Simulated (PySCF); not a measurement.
# UM06-2X/cc-pVTZ run of CH2 (SMILES [CH2])

Aim: the vertical ionisation energy of CH2 at UM06-2X/cc-pVTZ, from 2 runs. Input form: a Python script.

The results are computed with PySCF 2.14.0.

4 further runs of the same task are left out: 4 set aside as unsound or not needed.

## Step 1: The structure to begin with

The species is CH2 (3 atoms), meant as a triplet with charge 0. As SMILES, `[CH2]`. The shape is that of a GFN2-xTB optimisation.

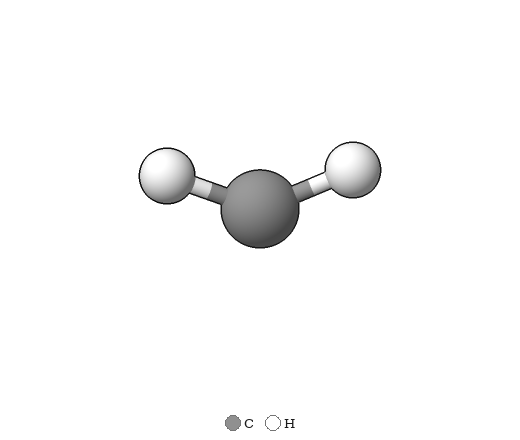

Viewed from a chosen angle; carbon grey, hydrogen white.

## Step 2: A single-point energy at UM06-2X/cc-pVTZ

Contents of run.py:

```python
# [CH2]
from pyscf import gto, dft

mol = gto.M(
    atom='C 0.161210 -0.206190 0.067950; H 0.548430 0.731710 0.380840; H -0.709640 -0.525520 -0.448790',
    spin=2,
    charge=0,
    verbose=4,
    basis='cc-pvtz',
    max_memory=1860,
)

mf = dft.UKS(mol)
mf.xc = 'm06-2x'
mf.conv_tol = 1e-10
mf.grids.level = 5
mf.kernel()
if not mf.converged:
    mf = mf.newton().run(mf.mo_coeff, mf.mo_occ)

energy = mf.e_tot
print('E = %.10f Eh' % energy)
```

On the command line:

```sh
$ OMP_NUM_THREADS=1 python run.py
```

Output:

```text
PySCF version 2.14.0

[INPUT] num. atoms = 3
[INPUT] num. electrons = 8
[INPUT] charge = 0
[INPUT] spin (= nelec alpha-beta = 2S) = 2
[INPUT] symmetry False subgroup None
[INPUT] Mole.unit = angstrom
[INPUT] Symbol           X                Y                Z      unit          X                Y                Z       unit  Magmom
[INPUT]  1 C      0.161210000000  -0.206190000000   0.067950000000 AA    0.304642748541  -0.389642629624   0.128406890164 Bohr   0.0
[INPUT]  2 H      0.548430000000   0.731710000000   0.380840000000 AA    1.036382498495   1.382731502606   0.719683297279 Bohr   0.0
[INPUT]  3 H     -0.709640000000  -0.525520000000  -0.448790000000 AA   -1.341025247036  -0.993088872981  -0.848090187444 Bohr   0.0

nuclear repulsion = 6.25012711577573
number of shells = 21
number of NR pGTOs = 74
number of NR cGTOs = 58
basis = cc-pvtz
ecp = {}

******** <class 'pyscf.dft.uks.UKS'> ********
method = UKS
initial guess = minao
damping factor = 0
level_shift factor = 0
DIIS = <class 'pyscf.scf.diis.CDIIS'>
diis_start_cycle = 1
diis_space = 8
diis_damp = 0
SCF conv_tol = 1e-10
SCF conv_tol_grad = None
SCF max_cycles = 50
direct_scf = True
direct_scf_tol = 1e-13
number electrons alpha = 5  beta = 3
XC library pyscf.dft.libxc version 7.0.0
    S. Lehtola, C. Steigemann, M. J.T. Oliveira, and M. A.L. Marques.,  SoftwareX 7, 1–5 (2018)
XC functionals = m06-2x
    Y. Zhao and D. G. Truhlar.,  Theor. Chem. Acc. 120, 215 (2008)
    Y. Zhao and D. G. Truhlar.,  Theor. Chem. Acc. 120, 215 (2008)
radial grids:
    Treutler-Ahlrichs [JCP 102, 346 (1995); DOI:10.1063/1.469408] (M4) radial grids

becke partition: Becke, JCP 88, 2547 (1988); DOI:10.1063/1.454033
pruning grids: <function nwchem_prune>
grids dens level: 5
symmetrized grids: False
atomic radii adjust function: <function treutler_atomic_radii_adjust>
small_rho_cutoff = 0
Set gradient conv threshold to 1e-05
tot grids = 90064
init E= -38.9824659410292
[... the frontier-level lines of each cycle are left out ...]


cycle= 1 E= -39.1332578967403  delta_E= -0.151  |g|=  0.1  |ddm|= 0.753
cycle= 2 E= -39.1431864484536  delta_E= -0.00993  |g|= 0.0404  |ddm|= 0.12
cycle= 3 E= -39.1445212003387  delta_E= -0.00133  |g|= 0.0173  |ddm|= 0.0341
cycle= 4 E= -39.144804807972  delta_E= -0.000284  |g|= 0.0043  |ddm|= 0.0205
cycle= 5 E= -39.1448222674272  delta_E= -1.75e-05  |g|= 0.00123  |ddm|= 0.00476
cycle= 6 E= -39.144823515552  delta_E= -1.25e-06  |g|= 0.000201  |ddm|= 0.00151
cycle= 7 E= -39.144823538525  delta_E= -2.3e-08  |g|= 3.29e-05  |ddm|= 0.000143
cycle= 8 E= -39.1448235394889  delta_E= -9.64e-10  |g|= 7.95e-06  |ddm|= 4.27e-05
cycle= 9 E= -39.1448235395546  delta_E= -6.57e-11  |g|= 2.21e-06  |ddm|= 1.09e-05
Extra cycle  E= -39.1448235395607  delta_E= -6.06e-12  |g|= 9.31e-07  |ddm|= 3.45e-06
converged SCF energy = -39.1448235395607  <S^2> = 2.0061007  2S+1 = 3.0040644
E = -39.1448235396 Eh
```

Wall time 10 s (1 thread of Arm Neoverse V2, shared host); peak memory 0.32 GiB.

## Step 3: The doublet cation at the same level

Contents of job.py:

```python
from pyscf import gto, dft

system = gto.M(
    atom='''
C      0.161210    -0.206190     0.067950
H      0.548430     0.731710     0.380840
H     -0.709640    -0.525520    -0.448790
''',
    max_memory=1860,
    basis='cc-pvtz',
    verbose=4,
    spin=1,
    charge=1,
)

mf = dft.UKS(system, xc='m06-2x')
mf.grids.level = 5
mf.conv_tol = 1e-10
mf.kernel()
if not mf.converged:
    mf = mf.newton().run(mf.mo_coeff, mf.mo_occ)

etot = mf.e_tot
print('Final energy', etot)
```

On the command line:

```sh
$ OMP_NUM_THREADS=1 python job.py
```

Output:

```text
PySCF version 2.14.0

[INPUT] num. atoms = 3
[INPUT] num. electrons = 7
[INPUT] charge = 1
[INPUT] spin (= nelec alpha-beta = 2S) = 1
[INPUT] symmetry False subgroup None
[INPUT] Mole.unit = angstrom
[INPUT] Symbol           X                Y                Z      unit          X                Y                Z       unit  Magmom
[INPUT]  1 C      0.161210000000  -0.206190000000   0.067950000000 AA    0.304642748541  -0.389642629624   0.128406890164 Bohr   0.0
[INPUT]  2 H      0.548430000000   0.731710000000   0.380840000000 AA    1.036382498495   1.382731502606   0.719683297279 Bohr   0.0
[INPUT]  3 H     -0.709640000000  -0.525520000000  -0.448790000000 AA   -1.341025247036  -0.993088872981  -0.848090187444 Bohr   0.0

nuclear repulsion = 6.25012711577573
number of shells = 21
number of NR pGTOs = 74
number of NR cGTOs = 58
basis = cc-pvtz
ecp = {}

******** <class 'pyscf.dft.uks.UKS'> ********
method = UKS
initial guess = minao
damping factor = 0
level_shift factor = 0
DIIS = <class 'pyscf.scf.diis.CDIIS'>
diis_start_cycle = 1
diis_space = 8
diis_damp = 0
SCF conv_tol = 1e-10
SCF conv_tol_grad = None
SCF max_cycles = 50
direct_scf = True
direct_scf_tol = 1e-13
number electrons alpha = 4  beta = 3
XC library pyscf.dft.libxc version 7.0.0
    S. Lehtola, C. Steigemann, M. J.T. Oliveira, and M. A.L. Marques.,  SoftwareX 7, 1–5 (2018)
XC functionals = m06-2x
    Y. Zhao and D. G. Truhlar.,  Theor. Chem. Acc. 120, 215 (2008)
    Y. Zhao and D. G. Truhlar.,  Theor. Chem. Acc. 120, 215 (2008)
radial grids:
    Treutler-Ahlrichs [JCP 102, 346 (1995); DOI:10.1063/1.469408] (M4) radial grids

becke partition: Becke, JCP 88, 2547 (1988); DOI:10.1063/1.454033
pruning grids: <function nwchem_prune>
grids dens level: 5
symmetrized grids: False
atomic radii adjust function: <function treutler_atomic_radii_adjust>
small_rho_cutoff = 0
Set gradient conv threshold to 1e-05
tot grids = 90064
init E= -38.9824659410292
[... the frontier-level lines of each cycle are left out ...]


cycle= 1 E= -38.7007050839751  delta_E= 0.282  |g|= 0.282  |ddm|=  0.7
cycle= 2 E= -38.7540752433043  delta_E= -0.0534  |g|= 0.135  |ddm|= 0.339
cycle= 3 E= -38.7621817471827  delta_E= -0.00811  |g|= 0.0169  |ddm|= 0.0808
cycle= 4 E= -38.7624783781642  delta_E= -0.000297  |g|= 0.0039  |ddm|= 0.0248
cycle= 5 E= -38.7625009183479  delta_E= -2.25e-05  |g|= 0.00104  |ddm|= 0.00557
cycle= 6 E= -38.7625022533886  delta_E= -1.34e-06  |g|= 0.000161  |ddm|= 0.00141
cycle= 7 E= -38.7625022771584  delta_E= -2.38e-08  |g|= 2.97e-05  |ddm|= 0.000146
cycle= 8 E= -38.7625022779474  delta_E= -7.89e-10  |g|= 3.99e-06  |ddm|= 3.61e-05
cycle= 9 E= -38.7625022779678  delta_E= -2.04e-11  |g|= 1.13e-06  |ddm|= 5.61e-06
Extra cycle  E= -38.7625022779723  delta_E= -4.49e-12  |g|= 7.81e-07  |ddm|= 1.98e-06
converged SCF energy = -38.7625022779723  <S^2> = 0.75185563  2S+1 = 2.0018548
Final energy -38.76250227797228
```

Wall time 9.9 s (1 thread of Arm Neoverse V2, shared host); peak memory 0.32 GiB.

## Step 4: Summary of results

At UM06-2X/cc-pVTZ:

```
                                          quantity         value
                         triplet CH2: total energy  -39.14482 Eh
                        triplet CH2: dipole moment        0.59 D
   triplet CH2: HOMO energy (highest over α and β)      -8.26 eV
    triplet CH2: LUMO energy (lowest over α and β)      -1.53 eV
                                 triplet CH2: ⟨S²⟩         2.006
                      doublet cation: total energy  -38.76250 Eh
doublet cation: HOMO energy (highest over α and β)     -19.99 eV
 doublet cation: LUMO energy (lowest over α and β)     -12.42 eV
                              doublet cation: ⟨S²⟩         0.752
vertical ionisation energy (to the doublet cation)     10.403 eV
```

Removing an electron at fixed nuclei costs 10.40 eV (240 kcal/mol). Mulliken charges (triplet CH2) run from -0.40 on C1 to +0.20 on H2; they depend strongly on the basis.
